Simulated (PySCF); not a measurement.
# [CF3]− (SMILES F[C-](F)F) at M06-2X/STO-3G

Aim: the vertical ionisation energy of [CF3]− at M06-2X/STO-3G, from 2 runs. 

The results are computed with PySCF 2.14.0.

8 further runs of the same task are left out: 8 set aside as unsound or not needed.

## (1) The system as given

The species is [CF3]− (4 atoms), meant as a singlet with charge -1. SMILES: `F[C-](F)F`. The shape is that of a PBE0-D4/def2-TZVPD optimisation.

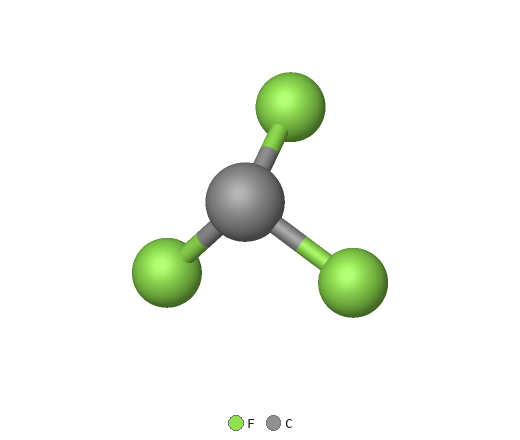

The structure, seen from a chosen angle (fluorine green, carbon grey).

## (2) The energy at M06-2X/STO-3G

The input, geometry.xyz:

```xyz
4
CF3
F     -1.222100     0.038800     0.331900
C     -0.066700    -0.100500    -0.481500
F      0.670200    -1.034400     0.293700
F      0.618700     1.096100    -0.144200
```

The input, job.py:

```python
from pyscf import gto, dft

mol = gto.M(
    atom='geometry.xyz',
    verbose=3,
    max_memory=1860,
    charge=-1,
    basis='sto-3g',
    spin=0,
)

ks = dft.RKS(mol, xc='m06-2x')
ks.conv_tol = 1e-10
ks.grids.level = 5
ks.kernel()
if not ks.converged:
    ks = ks.newton().run(ks.mo_coeff, ks.mo_occ)

e_tot = ks.e_tot
print(f'total energy: {e_tot:.8f} hartree')
```

Started as:

```bash
OMP_NUM_THREADS=1 python job.py
```

What it wrote:

```text
converged SCF energy = -332.625106760554
total energy: -332.62510676 hartree
```

It took 3.6 s on 1 thread of Arm Neoverse V2, shared host; peak memory 0.2 GiB.

## (3) Doublet neutral CF3 at the same level

The input, calc.py:

```python
from pyscf import gto, dft

mol = gto.M(
    atom='F -1.222100 0.038800 0.331900; C -0.066700 -0.100500 -0.481500; F 0.670200 -1.034400 0.293700; F 0.618700 1.096100 -0.144200',
    basis='sto-3g',
    spin=1,
    max_memory=1860,
    verbose=4,
    charge=0,
)

mf = dft.UKS(mol)
mf.xc = 'm06-2x'
mf.grids.level = 5
mf.conv_tol = 1e-10
mf.kernel()
if not mf.converged:
    mf = mf.newton().run(mf.mo_coeff, mf.mo_occ)

energy = mf.e_tot
print(f'total energy: {energy:.8f} hartree')
```

Started as:

```bash
OMP_NUM_THREADS=1 python calc.py
```

What it wrote:

```text
PySCF version 2.14.0

[INPUT] num. atoms = 4
[INPUT] num. electrons = 33
[INPUT] charge = 0
[INPUT] spin (= nelec alpha-beta = 2S) = 1
[INPUT] symmetry False subgroup None
[INPUT] Mole.unit = angstrom
[INPUT] Symbol           X                Y                Z      unit          X                Y                Z       unit  Magmom
[INPUT]  1 F     -1.222100000000   0.038800000000   0.331900000000 AA   -2.309434296831   0.073321373633   0.627200100743 Bohr   0.0
[INPUT]  2 C     -0.066700000000  -0.100500000000  -0.481500000000 AA   -0.126044732508  -0.189917475519  -0.909903128978 Bohr   0.0
[INPUT]  3 F      0.670200000000  -1.034400000000   0.293700000000 AA    1.266494448684  -1.954732703250   0.555012562785 Bohr   0.0
[INPUT]  4 F      0.618700000000   1.096100000000  -0.144200000000 AA    1.169173553268   2.071328805136  -0.272498507162 Bohr   0.0

nuclear repulsion = 119.483227654824
number of shells = 12
number of NR pGTOs = 60
number of NR cGTOs = 20
basis = sto-3g
ecp = {}

******** <class 'pyscf.dft.uks.UKS'> ********
method = UKS
initial guess = minao
damping factor = 0
level_shift factor = 0
DIIS = <class 'pyscf.scf.diis.CDIIS'>
diis_start_cycle = 1
diis_space = 8
diis_damp = 0
SCF conv_tol = 1e-10
SCF conv_tol_grad = None
SCF max_cycles = 50
direct_scf = True
direct_scf_tol = 1e-13
number electrons alpha = 17  beta = 16
XC library pyscf.dft.libxc version 7.0.0
    S. Lehtola, C. Steigemann, M. J.T. Oliveira, and M. A.L. Marques.,  SoftwareX 7, 1–5 (2018)
XC functionals = m06-2x
    Y. Zhao and D. G. Truhlar.,  Theor. Chem. Acc. 120, 215 (2008)
    Y. Zhao and D. G. Truhlar.,  Theor. Chem. Acc. 120, 215 (2008)
radial grids:
    Treutler-Ahlrichs [JCP 102, 346 (1995); DOI:10.1063/1.469408] (M4) radial grids

becke partition: Becke, JCP 88, 2547 (1988); DOI:10.1063/1.454033
pruning grids: <function nwchem_prune>
grids dens level: 5
symmetrized grids: False
atomic radii adjust function: <function treutler_atomic_radii_adjust>
small_rho_cutoff = 0
Set gradient conv threshold to 1e-05
tot grids = 174616
init E= -332.827070459434
[... the frontier-level lines of each cycle are left out ...]


cycle= 1 E= -332.523005852841  delta_E= 0.304  |g|= 0.543  |ddm|= 1.83
cycle= 2 E= -332.518013604499  delta_E= 0.00499  |g|= 0.614  |ddm|= 1.35
cycle= 3 E= -332.745132613142  delta_E= -0.227  |g|= 0.0137  |ddm|= 0.66
cycle= 4 E= -332.745458890512  delta_E= -0.000326  |g|= 0.00305  |ddm|= 0.0443
cycle= 5 E= -332.745478261477  delta_E= -1.94e-05  |g|= 0.000642  |ddm|= 0.0122
cycle= 6 E= -332.745479048077  delta_E= -7.87e-07  |g|= 0.000181  |ddm|= 0.00207
cycle= 7 E= -332.745479102038  delta_E= -5.4e-08  |g|= 9.27e-05  |ddm|= 0.000577
cycle= 8 E= -332.745479111805  delta_E= -9.77e-09  |g|= 1.89e-05  |ddm|= 0.000198
cycle= 9 E= -332.745479112615  delta_E= -8.1e-10  |g|= 4.16e-06  |ddm|= 7.32e-05
cycle= 10 E= -332.745479112653  delta_E= -3.78e-11  |g|= 6.67e-07  |ddm|= 1.79e-05
Extra cycle  E= -332.745479112654  delta_E= -8.53e-13  |g|= 2.97e-07  |ddm|= 1.77e-06
converged SCF energy = -332.745479112654  <S^2> = 0.75433748  2S+1 = 2.0043328
total energy: -332.74547911 hartree
```

Wall time 6.9 s (1 thread of Arm Neoverse V2, shared host); peak memory 0.22 GiB.

## (4) What came out

Level: M06-2X/STO-3G.

| quantity | value |
| --- | --- |
| singlet [CF3]−: total energy | -332.62511 Eh |
| singlet [CF3]−: HOMO energy | 6.17 eV |
| singlet [CF3]−: LUMO energy | 21.08 eV |
| singlet [CF3]−: HOMO–LUMO gap (to an unbound level, set by the basis) | 14.91 eV |
| doublet neutral CF3: total energy | -332.74548 Eh |
| doublet neutral CF3: dipole moment | 0.36 D |
| doublet neutral CF3: HOMO energy (highest over α and β) | -6.62 eV |
| doublet neutral CF3: LUMO energy (lowest over α and β) | 0.35 eV |
| doublet neutral CF3: ⟨S²⟩ | 0.754 |
| vertical detachment energy (to the doublet neutral) | -3.275 eV |

**Reading.** The species is unbound against losing an electron at this level, by 3.28 eV (−76 kcal/mol); missing correlation or diffuse functions can give that sign where the real anion is bound. In a minimal basis such a difference can be off by several eV, whatever the method. Mulliken charges (singlet [CF3]−) run from -0.28 on F1 to -0.14 on C2; they depend strongly on the basis. The HOMO (singlet [CF3]−) lies at positive energy, 6.17 eV; only total energies tell whether the electron is bound.
